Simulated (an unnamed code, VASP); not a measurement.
# GeS: VASP beside the unnamed code

Aim: how closely do two programs agree when they are given the same cell, functional and k mesh?

Calculated with the unnamed code; plane waves, with VASP 6.6.1 beside it; band structure at LDA, band structure at PBEsol and band structure at PBE, spin-orbit coupling.

## (1) The starting structure

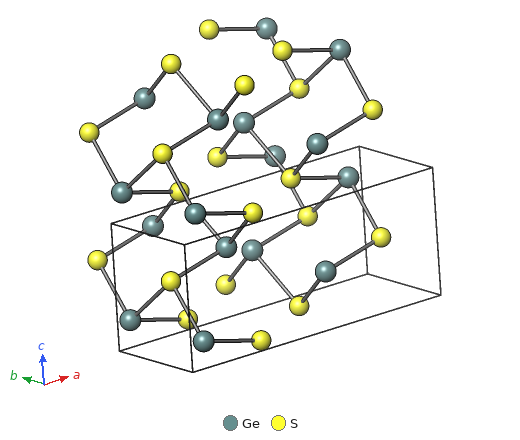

Start, viewed from a free direction; germanium teal, sulfur yellow. 1×2×2 cells are drawn. Some periodic images of atoms are drawn too.

## (2) VASP: band structure, LDA

Levels along a path test the potential and the projectors away from the mesh points.

Lines of VASP's logs that name or quote its potential files are left out.

INCAR

```
SYSTEM = GeS
PREC = Accurate
ENCUT = 410
EDIFF = 1E-06
NELM = 100
ISMEAR = 0
SIGMA = 0.02
LREAL = .FALSE.
ALGO = Normal
GGA = CA
NBANDS = 61
LORBIT = 11
LWAVE = .FALSE.
LCHARG = .FALSE.
KPAR = 2
NCORE = 4
```

POSCAR

```
GeS
1.0
   10.4810000000      0.0000000000      0.0000000000
    0.0000000000      3.6460000000      0.0000000000
    0.0000000000      0.0000000000      4.2990000000
Ge S
4 4
Direct
    0.1221000000      0.2500000000      0.1277000000
    0.3779000000      0.7500000000      0.6277000000
    0.6221000000      0.2500000000      0.3723000000
    0.8779000000      0.7500000000      0.8723000000
    0.8495000000      0.2500000000      0.5023000000
    0.6505000000      0.7500000000      0.0023000000
    0.3495000000      0.2500000000      0.9977000000
    0.1505000000      0.7500000000      0.4977000000
```

KPOINTS

```
Automatic mesh
0
Gamma
2 4 3
0 0 0
```

KPOINTS_OPT

```
Line mode
12
Line-mode
Reciprocal
  0.00000000   0.00000000   0.00000000 GAMMA
  0.00000000   0.50000000   0.00000000 X

  0.00000000   0.50000000   0.00000000 X
  0.00000000   0.50000000   0.50000000 S

  0.00000000   0.50000000   0.50000000 S
  0.00000000   0.00000000   0.50000000 Y

  0.00000000   0.00000000   0.50000000 Y
  0.00000000   0.00000000   0.00000000 GAMMA

  0.00000000   0.00000000   0.00000000 GAMMA
  0.50000000   0.00000000   0.00000000 Z

  0.50000000   0.00000000   0.00000000 Z
  0.50000000   0.50000000   0.00000000 U

  0.50000000   0.50000000   0.00000000 U
  0.50000000   0.50000000   0.50000000 R

  0.50000000   0.50000000   0.50000000 R
  0.50000000   0.00000000   0.50000000 T

  0.50000000   0.00000000   0.50000000 T
  0.50000000   0.00000000   0.00000000 Z

  0.00000000   0.00000000   0.50000000 Y
  0.50000000   0.00000000   0.50000000 T

  0.50000000   0.50000000   0.00000000 U
  0.00000000   0.50000000   0.00000000 X

  0.00000000   0.50000000   0.50000000 S
  0.50000000   0.50000000   0.50000000 R
```

Potentials, in the order of the species: Ge_d and S (PBE family, release 64).

Command:

```
mpirun -np 8 vasp_std
```

Numbers of over 12 decimals in the logs are rounded to 6 here.

The log of the run:

```text
[banner, memory and clock lines left out]
running    8 mpi-ranks, on    1 nodes
 distrk:  each k-point on    4 cores,    2 groups
 distr:  one band on    4 cores,    1 groups

 POSCAR found type information on POSCAR GeS
 POSCAR found :  2 types and       8 ions
|                                                                             |
|               ----> ADVICE to this user running VASP <----                  |
|                                                                             |
|     You enforced a specific xc type in the INCAR file but a different       |
|     [... a line on the potential file left out ...]
|     I HOPE YOU KNOW WHAT YOU ARE DOING!                                     |
|                                                                             |

 LDA part: xc-table for (Slater(with rela. corr.)+CA(PZ))
 , standard interpolation
 POSCAR, INCAR and KPOINTS ok, starting setup
 FFT: planning ... GRIDC
 FFT: planning ... GRID_SOFT
 FFT: planning ... GRID
 WAVECAR not read
 entering main loop
       N       E                     dE             d eps       ncg     rms          rms(c)
DAV:   1     0.845354114569E+03    0.84535E+03   -0.29389E+04  1973   0.258E+03
DAV:   2     0.132077738356E+03   -0.71328E+03   -0.65612E+03  1464   0.773E+02
DAV:   3    -0.294620067064E+02   -0.16154E+03   -0.15389E+03  1655   0.183E+02
DAV:   4    -0.422777827309E+02   -0.12816E+02   -0.12627E+02  1792   0.589E+01
DAV:   5    -0.426593363397E+02   -0.38155E+00   -0.38093E+00  1704   0.110E+01    0.119E+01
DAV:   6    -0.419901441991E+02    0.66919E+00   -0.75948E-01  2026   0.553E+00    0.772E+00
DAV:   7    -0.419480063842E+02    0.42138E-01   -0.47636E-01  1880   0.234E+00    0.141E+00
DAV:   8    -0.419394311991E+02    0.85752E-02   -0.43568E-02  1972   0.138E+00    0.501E-01
DAV:   9    -0.419391894239E+02    0.24178E-03   -0.62355E-03  1688   0.347E-01    0.181E-01
DAV:  10    -0.419391852404E+02    0.41835E-05   -0.46316E-04  1788   0.102E-01    0.612E-02
DAV:  11    -0.419391931807E+02   -0.79403E-05   -0.53225E-05  1712   0.331E-02    0.247E-02
DAV:  12    -0.419391910232E+02    0.21575E-05   -0.69858E-06  1585   0.126E-02    0.103E-02
DAV:  13    -0.419391911602E+02   -0.13706E-06   -0.11192E-06  1032   0.665E-03
   1 F= -.41939191E+02 E0= -.41939191E+02  d E =-.790051E-25
 Start KPOINTS_OPT (optional k-point list driver)
k-point batch [1-12\144]
       N       E                     dE             ncg
DAV:   1     0.793543688565E+03   -0.11778E+05     1981
DAV:   2    -0.774371817839E+04   -0.85373E+04     1464
DAV:   3    -0.966093138182E+04   -0.19172E+04     1612
DAV:   4    -0.981400455336E+04   -0.15307E+03     1816
DAV:   5    -0.981853022666E+04   -0.45257E+01     1656
DAV:   6    -0.981869307882E+04   -0.16285E+00     1825
DAV:   7    -0.981870040109E+04   -0.73223E-02     1704
DAV:   8    -0.981870085104E+04   -0.44994E-03     1897
DAV:   9    -0.981870087596E+04   -0.24927E-04     1544
DAV:  10    -0.981870087740E+04   -0.14355E-05     1153
DAV:  11    -0.981870087761E+04   -0.21277E-06      968
[...]
k-point batch [133-144\144]
       N       E                     dE             ncg
DAV:   1     0.740232374701E+03   -0.29553E+05     1975
DAV:   2    -0.803632685341E+04   -0.87766E+04     1464
DAV:   3    -0.994790807167E+04   -0.19116E+04     1700
DAV:   4    -0.100907970490E+05   -0.14289E+03     1824
DAV:   5    -0.100948487681E+05   -0.40517E+01     1648
DAV:   6    -0.100949908182E+05   -0.14205E+00     1752
DAV:   7    -0.100949978973E+05   -0.70791E-02     1664
DAV:   8    -0.100949983276E+05   -0.43033E-03     1801
DAV:   9    -0.100949983524E+05   -0.24769E-04     1600
DAV:  10    -0.100949983538E+05   -0.14057E-05     1116
DAV:  11    -0.100949983540E+05   -0.23843E-06      960
```

OUTCAR, selected parts (step 2):

```text
ion  position               nearest neighbor table
   1  0.122  0.250  0.128-   8 2.44   8 2.44   7 2.45
   2  0.378  0.750  0.628-   7 2.44   7 2.44   8 2.45
   3  0.622  0.250  0.372-   6 2.44   6 2.44   5 2.45
   4  0.878  0.750  0.872-   5 2.44   5 2.44   6 2.45
   5  0.849  0.250  0.502-   4 2.44   4 2.44   3 2.45
   6  0.651  0.750  0.002-   3 2.44   3 2.44   4 2.45
   7  0.349  0.250  0.998-   2 2.44   2 2.44   1 2.45
   8  0.151  0.750  0.498-   1 2.44   1 2.44   2 2.45

  LATTYP: Found a simple orthorhombic cell.
 ALAT       =     3.6460000000
 B/A-ratio  =     1.1791003840
 C/A-ratio  =     2.8746571585

 Subroutine GETGRP returns: Found  8 space group operations
 (whereof  2 operations were pure point group operations)

The static configuration has the point symmetry S_2 .
 The point group associated with its full space group is D_2h.

 Found     12 irreducible k-points:

   k-points           NKPTS =     12   k-points in BZ     NKDIM =     12   number of bands    NBANDS=     61

   dimension x,y,z NGX =    70 NGY =   24 NGZ =   28
   dimension x,y,z NGXF=   140 NGYF=   48 NGZF=   56

   ENCUT  =  410.0 eV  30.13 Ry    5.49 a.u.  17.30  6.02  7.10*2*pi/ulx,y,z

   NELECT =      80.0000    total number of electrons

 k-points in reciprocal lattice and weights: Automatic mesh
   0.00000000  0.00000000  0.00000000       0.042
   0.50000000  0.00000000  0.00000000       0.042
   0.00000000  0.25000000  0.00000000       0.083
   0.50000000  0.25000000  0.00000000       0.083
   0.00000000  0.50000000  0.00000000       0.042
   0.50000000  0.50000000  0.00000000       0.042
   0.00000000  0.00000000  0.33333333       0.083
   0.50000000  0.00000000  0.33333333       0.083
   0.00000000  0.25000000  0.33333333       0.167
   0.50000000  0.25000000  0.33333333       0.167
   0.00000000  0.50000000  0.33333333       0.083
   0.50000000  0.50000000  0.33333333       0.083

 average (electrostatic) potential at core
       1 -73.6094       2 -73.6094       3 -73.6094       4 -73.6094       5 -86.5823
       6 -86.5823       7 -86.5823       8 -86.5823

 E-fermi :   4.8657

 k-point     1 :       0.0000    0.0000    0.0000
  band No.  band energies     occupation
    ...
     36       2.6752      2.00000
     37       3.0938      2.00000
     38       3.8655      2.00000
     39       3.8916      2.00000
     40       4.7241      2.00000
     41       5.7509      0.00000
     42       7.2213      0.00000
     43       7.4102      0.00000
     44       7.6732      0.00000
     45       7.8137      0.00000
    ...

 k-point     2 :       0.5000    0.0000    0.0000
  band No.  band energies     occupation
    ...
     36       2.6276      2.00000
     37       2.8490      2.00000
     38       2.8490      2.00000
     39       4.3670      2.00000
     40       4.3670      2.00000
     41       7.0458      0.00000
     42       7.0458      0.00000
     43       7.2757      0.00000
     44       7.2757      0.00000
     45       8.5305      0.00000
    ...

 k-point     3 :       0.0000    0.2500    0.0000
  band No.  band energies     occupation
    ...
     36       2.6585      2.00000
     37       2.8786      2.00000
     38       3.9397      2.00000
     39       4.1214      2.00000
     40       4.3692      2.00000
     41       6.1878      0.00000
     42       6.2033      0.00000
     43       6.9819      0.00000
     44       7.6654      0.00000
     45       7.6900      0.00000
    ...

  Total       -2.5879000     -2.1719819     -3.2668318      0.0000000      0.0000000      0.0000000
  in kB      -25.2389481    -21.1826340    -31.8603493      0.0000000      0.0000000      0.0000000
  external PRESSURE =     -26.0939771 kB  Pullay stress =       0.0000000 kB

  energy-cutoff  :      410.00
  volume of cell :      164.28
      direct lattice vectors                 reciprocal lattice vectors
    10.481000000  0.000000000  0.000000000     0.095410743  0.000000000  0.000000000
     0.000000000  3.646000000  0.000000000     0.000000000  0.274273176  0.000000000
     0.000000000  0.000000000  4.299000000     0.000000000  0.000000000  0.232612235

 POSITION                                       TOTAL-FORCE (eV/Angst)
 -----------------------------------------------------------------------------------
      1.27973      0.91150      0.54898        -0.001832     -0.000000      0.036116
      3.96077      2.73450      2.69848         0.001832      0.000000      0.036116
      6.52023      0.91150      1.60052        -0.001832     -0.000000     -0.036116
      9.20127      2.73450      3.75002         0.001832     -0.000000     -0.036116
      8.90361      0.91150      2.15939         0.051251      0.000000      0.028560
      6.81789      2.73450      0.00989        -0.051251     -0.000000      0.028560
      3.66311      0.91150      4.28911         0.051251     -0.000000     -0.028560
      1.57739      2.73450      2.13961        -0.051251      0.000000     -0.028560
 -----------------------------------------------------------------------------------
    total drift:                                0.000000     -0.000000     -0.000000

  FREE ENERGIE OF THE ION-ELECTRON SYSTEM (eV)
  ---------------------------------------------------
  free  energy   TOTEN  =       -41.9391911602 eV

  energy  without entropy=      -41.9391911602  energy(sigma->0) =      -41.93919116

 total charge
# of ion       s       p       d       tot
------------------------------------------
    1        1.300   0.818  10.043  12.161
    2        1.300   0.818  10.043  12.161
    3        1.300   0.818  10.043  12.161
    4        1.300   0.818  10.043  12.161
    5        1.345   2.308   0.000   3.654
    6        1.345   2.308   0.000   3.654
    7        1.345   2.308   0.000   3.654
    8        1.345   2.308   0.000   3.654
--------------------------------------------------
tot         10.580  12.505  40.174  63.259

[... 3 further parts left out ...]
```

The run ends at a pressure of -2.61 GPa, with forces up to 0.059 eV/Å.

## (3) the unnamed code: band structure, LDA

The unnamed code runs on its default PAW (the set named soft_2) files.

The same cell, functional (in two slightly different forms), mesh and smearing now go to the unnamed code, which takes its cutoff from its data sets.

input.yaml

```yaml
crystal:
  lattice:
    - [10.481, 0.0, 0.0]
    - [0.0, 3.646, 0.0]
    - [0.0, 0.0, 4.299]
  atoms:
    - { symbol: Ge, position: [0.1221, 0.25, 0.1277] }
    - { symbol: Ge, position: [0.3779, 0.75, 0.6277] }
    - { symbol: Ge, position: [0.6221, 0.25, 0.3723] }
    - { symbol: Ge, position: [0.8779, 0.75, 0.8723] }
    - { symbol: S, position: [0.8495, 0.25, 0.5023] }
    - { symbol: S, position: [0.6505, 0.75, 0.0023] }
    - { symbol: S, position: [0.3495, 0.25, 0.9977] }
    - { symbol: S, position: [0.1505, 0.75, 0.4977] }
hamiltonian:
  xc: lda
  pseudopotentials: { kind: paw }
kpoints:
  mp_grid: { grid: [2, 4, 3] }
  band_path:
    path:
      - [0.0, 0.0, 0.0]
      - [0.0, 0.18182, 0.0]
      - [0.0, 0.40909, 0.0]
      - [0.0, 0.5, 0.09091]
      - [0.0, 0.5, 0.31818]
      - [0.0, 0.5, 0.5]
      - [0.0, 0.27273, 0.5]
      - [0.0, 0.04545, 0.5]
      - [0.0, 0.0, 0.36364]
      - [0.0, 0.0, 0.13636]
      - [0.04545, 0.0, 0.0]
      - [0.27273, 0.0, 0.0]
      - [0.5, 0.0, 0.0]
      - [0.5, 0.18182, 0.0]
      - [0.5, 0.40909, 0.0]
      - [0.5, 0.5, 0.04545]
      - [0.5, 0.5, 0.27273]
      - [0.5, 0.5, 0.5]
      - [0.5, 0.31818, 0.5]
      - [0.5, 0.09091, 0.5]
      - [0.5, 0.0, 0.40909]
      - [0.5, 0.0, 0.18182]
      - [0.0, 0.0, 0.5]
      - [0.22727, 0.0, 0.5]
      - [0.45455, 0.0, 0.5]
      - [0.36364, 0.5, 0.0]
      - [0.13636, 0.5, 0.0]
      - [0.04545, 0.5, 0.5]
      - [0.27273, 0.5, 0.5]
      - [0.5, 0.5, 0.5]
    npoints: 1
scf:
  occupations: { method: gaussian, width: 0.02 }
  n_extra_bands: 10
output:
  forces: true
  stress: true
  eigenvalues: true
```

Command:

```
dft run input.yaml --threads 4 --pin off --max-ram 9216MiB --backend cpu --events-out ev --progress --plain --runs-dir out
```

The log of the run:

```text
scf.n_extra_bands = 10 over 40 filled bands (N_el = 80.0): the run solves 50 bands
Engine: dft, aarch64-unknown-linux-gnu
Pseudopotentials: kind: paw
Pseudopotential: Ge, paw, valence charge 14, recommended cutoff 420 eV (normal), Ge.paw
Pseudopotential: S, paw, valence charge 6, recommended cutoff 420 eV (normal), S.paw
Functional definition: SPW92
  exchange = slater_x
  correlation = pw_c
Crystal: 8 atoms, lattice volume = 164.281 Å³
Basis set: ecut = 420 eV, 3225 PW (Γ)
Bands: 50, of which v1, the nominal top of the filled ones, is band 40 counted from 1 (39 counted from 0)
Symmetry: 8 space group operations
Space group: Pnma (ITA 62), of the structure as read, at distance tolerance 5.5e-5 Å
k-points: 12 of 24
Non-local potential: Ge, projectors of the file, l = 0: 2, l = 1: 2, l = 2: 3, l = 3: 1
Non-local potential: S, projectors of the file, l = 0: 2, l = 1: 2, l = 2: 2
PAW form: soft (Blöchl's): semilocal exchange-correlation on the pseudo side does not see the compensation charge
PAW frozen core: Ge, regenerated for the run's functional, and the local potential with it (the file was generated under x = pbe(κ = 0.804, μ = 0.219515), c = pbe(β = 0.066725))
PAW frozen core: S, regenerated for the run's functional, and the local potential with it (the file was generated under x = pbe(κ = 0.804, μ = 0.219515), c = pbe(β = 0.066725))
PAW one-centre angular grid: Ge, 590 points (default); XC on 64 Gauss nodes
PAW one-centre angular grid: S, 110 points (default); XC on 64 Gauss nodes
Initial density: superposition of atomic densities (neutral atoms: chi_scale 0, normalization atom), corrected by the library's trained network
Initial wavefunctions: pseudopotential atomic-orbital guess
Functional: x = slater, c = lda
SCF iter   1: F=—  HF=-20343.313630 eV  |F-HF|=—  |Δ(HF+E_count)|=         —  Δρ=6.30e-3  dr2=9.28e-2  ethr=1.77e-3  ⟨swp⟩=6.5  Hψ=2290  notcnv=0  defer=2
preconditioner: auto → Resta (q_TF=auto, 2.420 Å⁻¹)  ε∞=3.0  [insulator: Δε(μ)=0.962 eV  Ē_g=18.550 eV  σ=0.020 eV  W_gap=1.00  n_scr=44 (ndim 8)  ℏωp=25.9 eV  f_vac=0.000  D(μ)=0.00/eV (n_scr^D=0)  ε∞_Penn≈3.0]
SCF iter   2: F=—  HF=-20343.291799 eV  |F-HF|=—  |Δ(HF+E_count)|=   2.18e-2  Δρ=3.41e-3  dr2=2.76e-2  ethr=1.16e-4  ⟨swp⟩=1.8  Hψ=727  notcnv=0  defer=32
SCF iter   3: F=—  HF=-20343.284195 eV  |F-HF|=—  |Δ(HF+E_count)|=   7.60e-3  Δρ=5.86e-4  dr2=3.63e-4  ethr=3.45e-5  ⟨swp⟩=2.6  Hψ=855  notcnv=0  defer=37
SCF iter   4: F=—  HF=-20343.283704 eV  |F-HF|=—  |Δ(HF+E_count)|=   4.91e-4  Δρ=1.83e-4  dr2=3.48e-5  ethr=4.53e-7  ⟨swp⟩=2.0  Hψ=1043  notcnv=0  defer=37
SCF iter   5: F=—  HF=-20343.283700 eV  |F-HF|=—  |Δ(HF+E_count)|=   4.24e-6  Δρ=3.06e-5  dr2=1.33e-6  ethr=4.35e-8  ⟨swp⟩=2.0  Hψ=1043  notcnv=0  defer=37
SCF iter   6: F=-20343.283700 eV  HF=-20343.283700 eV  |F-HF|=7.46e-10  |Δ(HF+E_count)|=   5.14e-8  Δρ=7.74e-6  dr2=8.23e-8  ethr=1.25e-10  ⟨swp⟩=9.0  Hψ=2440  notcnv=0
SCF 1 converged in 6 iterations: F = -20343.283700 eV  dr2 = 8.23e-8
  greatest PAW one-centre occupation: 0.999 electrons in one spin orbital (limit 2), on the Ge atom at site 3 (counted from 0), in its partial waves of l = 2
NSCF: frozen V_eff on 30 k-points
SCF converged after 6 iterations
Free energy (F): -20343.283700 eV
Harris-Foulkes:  -20343.283700 eV  (|F-HF|=7.46e-10)
Internal energy: -20343.283700 eV  (E = F + TS)
E sigma→0 (E₀):  -20343.283700 eV
Fermi energy:    7.799806 eV
--- Per-component energies (eV) ---
  E_band       = -625.283157
  E_kinetic    = 867.355959
  E_local      = -10284.955297  (includes V_loc(G=0)·N_el)
  E_nonlocal   = 1788.083691
  E_hartree    = 4434.126377
  E_xc         = -684.588695
  E_vxc        = -609.183663  (∫ρ·V_xc dr)
  E_paw        = -10021.476557  (= ΣΔE_a)
  E_vpaw       = -1254.846873  (= ΣTr[D̂ρ^β])
  E_aug_tail   = 0.001265  (compensation charges beyond the density's cutoff)
  E_ewald      = -6450.076537
  E_core_change = 8.246095  (= ΣΔE_core)
  E_smearing   = -0.000000  (= −TS)
  E_closure    = 0.000000  (closes the sum)
  Σ components = -20343.283700   (vs F -20343.283700, Δ=0.00e0)
--- Forces (eV/Å), atoms counted from 1 ---
  atom   1  Ge     0.02711818    -0.00000000     0.05957782
  atom   2  Ge    -0.02711818    -0.00000000     0.05957782
  atom   3  Ge     0.02711818     0.00000000    -0.05957782
  atom   4  Ge    -0.02711818     0.00000000    -0.05957782
  atom   5  S      0.03698759    -0.00000000     0.04897332
  atom   6  S     -0.03698759    -0.00000000     0.04897332
  atom   7  S      0.03698759     0.00000000    -0.04897332
  atom   8  S     -0.03698759     0.00000000    -0.04897332
  max |Σ_I F_I| component: 2.08e-17 eV/Å
--- Stress (GPa, compression-positive) ---
       -2.496124       0.000000      -0.000000
        0.000000      -2.086534      -0.000000
       -0.000000      -0.000000      -3.179939
  P = ⅓ Tr σ = -2.5875 GPa (-25.875 kbar)
--- Band table (eV; the first three rows and the last of 12) ---
  k-point 0: bands = [... 36 lower, 5.6685, 6.4217, 6.4563, 7.2833, 8.3163, 9.7799, 9.9670, 10.2349, ... 6 higher]
  k-point 1: bands = [... 36 lower, 5.6927, 6.8242, 6.8634, 7.2468, 8.7494, 9.0912, 9.3162, 9.7794, ... 6 higher]
  k-point 2: bands = [... 36 lower, 5.4491, 6.5036, 6.6774, 6.9182, 8.7473, 8.7667, 9.5415, 10.2235, ... 6 higher]
  k-point 11: bands = [... 36 lower, 5.7941, 5.7941, 5.7941, 5.7941, 10.1721, 10.1721, 10.1721, 10.1721, ... 6 higher]
```

Wall time 3.3 s (4 threads of Arm Neoverse V1, shared host); peak memory 0.5 GiB; 12 s of CPU time.

In the SCF lines HF is the Harris–Foulkes energy and dr2 the Hartree energy of the density residual, in eV; the loop may stop once dr2 is under the threshold and the program's other checks hold. Hψ counts applications of the Hamiltonian.

(Continued in part 2 of 3.)

[Lines on the potential files, build, host, timing and source positions are cut from VASP's logs without a mark.]

[Logs are printed without paths, hosts, clocks, repeated set-up lines and the standing remarks that a program may print on its own settings, such as how far it seeks lower states.]

[Hosts, paths, dates, database ids (printed as entryN), source tags and the programs' standing remarks are cut or masked in the printed files.]
